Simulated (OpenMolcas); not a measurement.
# Multiconfigurational calculation, with input and output: Ni²⁺

System: Ni²⁺, among 6 point charges of −1.5 e at 1.95 Å, trigonal prism (D3h), axial distortion 0.99, whose field is part of the energies.
Method: state-averaged SS-CASPT2, IPEA shift 0.25, imaginary shift 0.1 hartree, closed shells 3s 3p correlated, active space 8 electrons in the shell 3d, basis ANO-RCC-VDZP, DKH2 scalar Hamiltonian, spin-orbit coupling by RASSI with atomic mean-field integrals (OpenMolcas).

## The input
```
&GATEWAY
Coord
1

Ni 0.0 0.0 0.0
Basis=ANO-RCC-VDZP
Group=NoSym
NoMove
AngMom=0.0 0.0 0.0
AMFI
XField
6 Angstrom 0
1.462919 0.000000 1.289328 -1.500000
-0.731460 1.266925 1.289328 -1.500000
-0.731460 -1.266925 1.289328 -1.500000
1.462919 0.000000 -1.289328 -1.500000
-0.731460 1.266925 -1.289328 -1.500000
-0.731460 -1.266925 -1.289328 -1.500000
&SEWARD
&RASSCF
FileOrb=start.orb
Symmetry=1
Spin=3
nActEl=8 0 0
Inactive=9
Ras2=5
CIRoot=10 10 1
SDav=10
CIMx=300
Iter=120 100
PrWF=0.3
OrbListing=Nothing
MaxOrb=0
>>> COPY $Project.JobIph JOB001
&RASSCF
FileOrb=start.orb
Symmetry=1
Spin=1
nActEl=8 0 0
Inactive=9
Ras2=5
CIRoot=15 15 1
SDav=15
CIMx=300
Iter=120 100
PrWF=0.3
OrbListing=Nothing
MaxOrb=0
>>> COPY $Project.JobIph JOB002
&RASSI
NrOfJobIphs=2 10 15
1 2 3 4 5 6 7 8 9 10
1 2 3 4 5 6 7 8 9 10 11 12 13 14 15
IphNames
JOB001
JOB002
EJob
SpinOrbit
DIPRint=1.0
SOCoupling=1000.0
Subsets=2
Property=9
'ANGMOM' 1 'ANGMOM' 2 'ANGMOM' 3 'MLTPL  1' 1 'MLTPL  1' 2 'MLTPL  1' 3
'AMFI' 1 'AMFI' 2 'AMFI' 3
SOProperty=3
'ANGMOM' 1 'ANGMOM' 2 'ANGMOM' 3
>>> COPY JOB001 $Project.JobIph
&CASPT2
Multistate=10 1 2 3 4 5 6 7 8 9 10
NoMult
Frozen=5
IPEA=0.25
Imaginary=0.1
MaxIter=60
WThr=0.0 0.3 0.05
PrWF=0.5
NoMix
>>> COPY JOB002 $Project.JobIph
&CASPT2
Multistate=15 1 2 3 4 5 6 7 8 9 10 11 12 13 14 15
NoMult
Frozen=5
IPEA=0.25
Imaginary=0.1
MaxIter=60
WThr=0.0 0.3 0.05
PrWF=0.5
NoMix
```

The file start.orb holds starting orbitals from an earlier step. A driver script formed the levels outside the program, from RASSI's spin-orbit matrix and the CASPT2 energies (for multi-state variants, the effective Hamiltonian), averaged over the components of each term or state. The log and the time are those of the CASPT2 step.

## Log (extracts)
```
--- CASPT2 ---
Orbital specifications:
      -----------------------

      Symmetry species                           1
                                                 a
      Frozen orbitals                            5
      Inactive orbitals                          4
      Active orbitals                            5
      Secondary orbitals                        20
      Deleted orbitals                           0
      Number of basis functions                 34
Type of calculation                        SS-CASPT2
      Fock operator                              state-specific
      IPEA shift                                 0.25
      Real shift                                 0.00
      Imaginary shift                            0.10
      The input orbitals will be transformed to quasi-canonical
Reference energy:       -1523.0949928703
      E2 (Non-variational):      -0.4706418839
      Shift correction:          -0.0001383495
      E2 (Variational):          -0.4707802334
      Total energy:           -1523.5657731037
      Residual norm:              0.0000008693
      Reference weight:           0.93262
      Contributions to the CASPT2 correlation energy
      Active & Virtual Only:         -0.2361611319
      One Inactive Excited:          -0.1799812825
      Two Inactive Excited:          -0.0544994695
Reference energy:       -1523.0843998848
      E2 (Non-variational):      -0.4706473722
      Shift correction:          -0.0001410309
      E2 (Variational):          -0.4707884031
      Total energy:           -1523.5551882878
      Residual norm:              0.0000009403
      Reference weight:           0.93231
      Contributions to the CASPT2 correlation energy
      Active & Virtual Only:         -0.2357908574
      One Inactive Excited:          -0.1803729442
      Two Inactive Excited:          -0.0544835707
::    CASPT2 Root  1     Total energy:  -1523.56577310
::    CASPT2 Root  2     Total energy:  -1523.55518829
::    CASPT2 Root  3     Total energy:  -1523.55518953
::    CASPT2 Root  4     Total energy:  -1523.54877291
::    CASPT2 Root  5     Total energy:  -1523.54874940
::    CASPT2 Root  6     Total energy:  -1523.53215017
::    CASPT2 Root  7     Total energy:  -1523.53183825
::    CASPT2 Root  8     Total energy:  -1523.47987810
::    CASPT2 Root  9     Total energy:  -1523.47987809
::    CASPT2 Root 10     Total energy:  -1523.44860100
--- CASPT2 ---
Orbital specifications:
      -----------------------

      Symmetry species                           1
                                                 a
      Frozen orbitals                            5
      Inactive orbitals                          4
      Active orbitals                            5
      Secondary orbitals                        20
      Deleted orbitals                           0
      Number of basis functions                 34
Type of calculation                        SS-CASPT2
      Fock operator                              state-specific
      IPEA shift                                 0.25
      Real shift                                 0.00
      Imaginary shift                            0.10
      The input orbitals will be transformed to quasi-canonical
Reference energy:       -1523.0155902780
      E2 (Non-variational):      -0.4843929070
      Shift correction:          -0.0001512724
      E2 (Variational):          -0.4845441793
      Total energy:           -1523.5001344573
      Residual norm:              0.0000009915
      Reference weight:           0.92987
      Contributions to the CASPT2 correlation energy
      Active & Virtual Only:         -0.2417037470
      One Inactive Excited:          -0.1818549525
      Two Inactive Excited:          -0.0608342075
Reference energy:       -1523.0155902777
      E2 (Non-variational):      -0.4842555352
      Shift correction:          -0.0001516161
      E2 (Variational):          -0.4844071513
      Total energy:           -1523.4999974290
      Residual norm:              0.0000001031
      Reference weight:           0.92989
      Contributions to the CASPT2 correlation energy
      Active & Virtual Only:         -0.2416571832
      One Inactive Excited:          -0.1817705185
      Two Inactive Excited:          -0.0608278334
::    CASPT2 Root  1     Total energy:  -1523.50013446
::    CASPT2 Root  2     Total energy:  -1523.49999743
::    CASPT2 Root  3     Total energy:  -1523.49129538
::    CASPT2 Root  4     Total energy:  -1523.49129703
::    CASPT2 Root  5     Total energy:  -1523.48099657
::    CASPT2 Root  6     Total energy:  -1523.45658072
::    CASPT2 Root  7     Total energy:  -1523.45459498
::    CASPT2 Root  8     Total energy:  -1523.45459728
::    CASPT2 Root  9     Total energy:  -1523.44643621
::    CASPT2 Root 10     Total energy:  -1523.44642976
::    CASPT2 Root 11     Total energy:  -1523.44410235
::    CASPT2 Root 12     Total energy:  -1523.44406295
::    CASPT2 Root 13     Total energy:  -1523.41459723
::    CASPT2 Root 14     Total energy:  -1523.41469406
::    CASPT2 Root 15     Total energy:  -1523.30906406
```

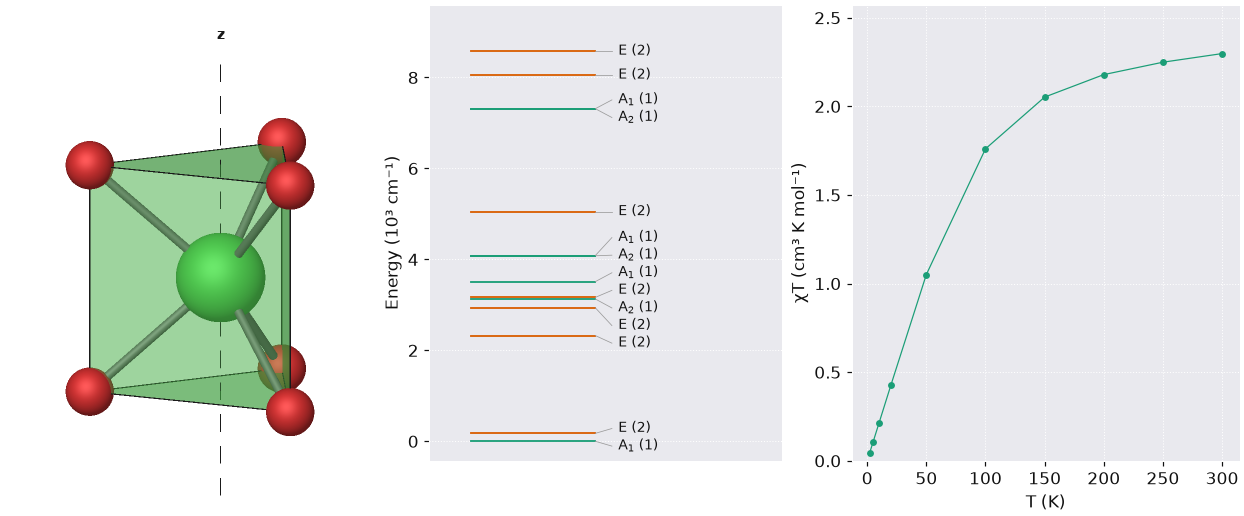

**Figure 1.** Ni²⁺ (3d⁸) among 6 point charges of −1.5 e at 1.95 Å, arranged as: trigonal prism (D3h), axial distortion 0.99, with its levels and susceptibility. Labels give the representation in O, Td, D4 or D3 as the site allows (double group for half-integer spin) where it could be assigned and, in brackets, the degeneracy; spin-free states, where drawn, share the zero of the spin-orbit levels. Powder susceptibility by Van Vleck's formula. The ground level is A₁, non-degenerate, 100 % from states of spin multiplicity 3. The next level lies at 174 cm⁻¹ (E). χT is 0.0426 cm³ K mol⁻¹ at 2 K and 2.30 at 300 K, an effective moment of 4.29 μB.

## Results in brief

```tsv
quantity	value
outcome	converged
energy of the lowest spin-free term	−1523.56577 hartree
energy of the lowest spin-orbit level	−1523.56792 hartree
CASPT2 correlation energy	−0.4708 hartree
largest spread among components of a term	68.5 cm⁻¹
lowest reference weight	0.925
hardware	1 CPU thread, shared host
wall time	2.5 s
```

## Notes

The components of ³E, which symmetry makes degenerate, are split by 68 cm⁻¹ in CASPT2. This is an artefact; the levels of such states rest on averages and are uncertain by about as much. Caveats: point charges lack covalency, field too small at true ligand charges.
